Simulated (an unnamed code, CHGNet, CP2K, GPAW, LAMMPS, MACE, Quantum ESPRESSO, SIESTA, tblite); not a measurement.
**Other levels on glassy 85GeO2-7MgO-7K2O (mol %) (79 atoms)**

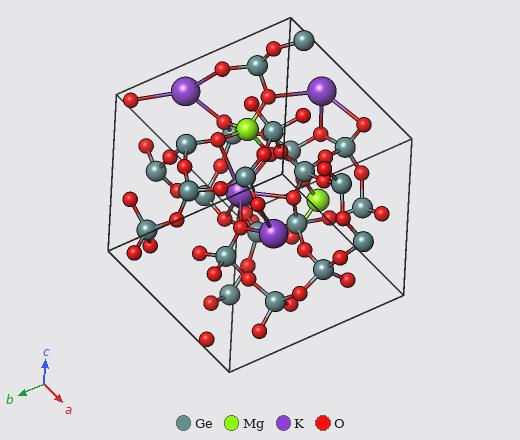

The cell (germanium teal, magnesium green, potassium purple, oxygen red). Bonds to atoms that aren't drawn are left out. Some periodic images of atoms are drawn too.

Density of this cell: 3.58 g/cm³. The cell holds 79 atoms: 23 Ge, 2 Mg, 4 K and 50 O. Cell: a = 10.745 Å, b = 10.745 Å, c = 10.745 Å, α = 90.0°, β = 90.0°, γ = 90.0°. 79 atoms (23 Ge, 2 Mg, 4 K, 50 O) placed at random at 3.57 g/cm³, melted at 4000 K for 10 ps at fixed volume with the Morse and Coulomb pair potential with partial charges (Pedone, Malavasi, Menziani, Cormack and Segre, J. Phys. Chem. B 110, 11780 (2006)). Quenched from 4000 K to 300 K at 20 K/ps and fixed volume, held 10 ps at zero pressure.

Geometry: as built.

The reference, a calculation:

| Property | Result |
| --- | --- |
| method | Kohn-Sham DFT, PBE, PAW, plane waves (unnamed code); cutoff 420 eV, Γ point, fermi-dirac smearing of 0.05 eV; PAW set soft_2 |
| r.m.s. force component | 1.188 eV/Å |
| longest force | 4.897 eV/Å |
| pressure | 4.985 GPa |
| gap (highest filled to lowest empty level) | 1.038 eV |
| SCF cycles | 10 |
| time | 21 s on 4 threads of Arm Neoverse V1, shared host |
| CPU time | 82 s |

Runs, in no order:
A. MACE MPA-0 medium potential: machine-learned interatomic potential MACE MPA-0 medium, trained on PBE(+U) plane-wave data
B. GPAW PBE, LCAO szp(dzp), h 0.18 Å: Kohn-Sham DFT, PBE, PAW, atomic orbitals (szp(dzp))
C. QE PBE, sssp-1.3.0-efficiency, 60/480 Ry: Kohn-Sham DFT, PBE, SSSP efficiency 1.3.0 pseudopotentials, plane waves
D. QE PBE, gbrv-1.5, 40/200 Ry: Kohn-Sham DFT, PBE, GBRV 1.5 ultrasoft pseudopotentials, plane waves
E. SIESTA PBE, DZP, shift 0.01 Ry, mesh 700 Ry: Kohn-Sham DFT, PBE, PseudoDojo 0.4.1 norm-conserving pseudopotentials (converted to PSML), numerical atomic orbitals (DZP), diagonalisation

Q: Order them from the smallest to the largest r.m.s. force difference.

D, C, A, E, B.

```
                                           run  Δ force, r.m.s. (meV/Å)  share of r.m.s. force (%)
                D. QE PBE, gbrv-1.5, 40/200 Ry                     5.62                      0.473
   C. QE PBE, sssp-1.3.0-efficiency, 60/480 Ry                     12.8                       1.07
                A. MACE MPA-0 medium potential                      125                       10.6
E. SIESTA PBE, DZP, shift 0.01 Ry, mesh 700 Ry                      316                       26.6
          B. GPAW PBE, LCAO szp(dzp), h 0.18 Å                      504                       42.4
```

Machine-learned potentials mimic data converged in k, so the reference's own k-point error enters their differences. The network of bonds at the start is that of the classical potential that made the cell, and needn't be the one that DFT or experiment would give. The electronic-structure runs sample only Γ, in a cell whose shortest periodic width is 11 Å.

[Logs are printed without paths, hosts, clocks, repeated set-up lines and the standing remarks that a program may print on its own settings, such as how far it seeks lower states.]

[Hosts, paths, dates, database ids (printed as entryN), source tags and the programs' standing remarks are cut or masked in the printed files.]

[This study's Quantum ESPRESSO runs used version 7.5.]
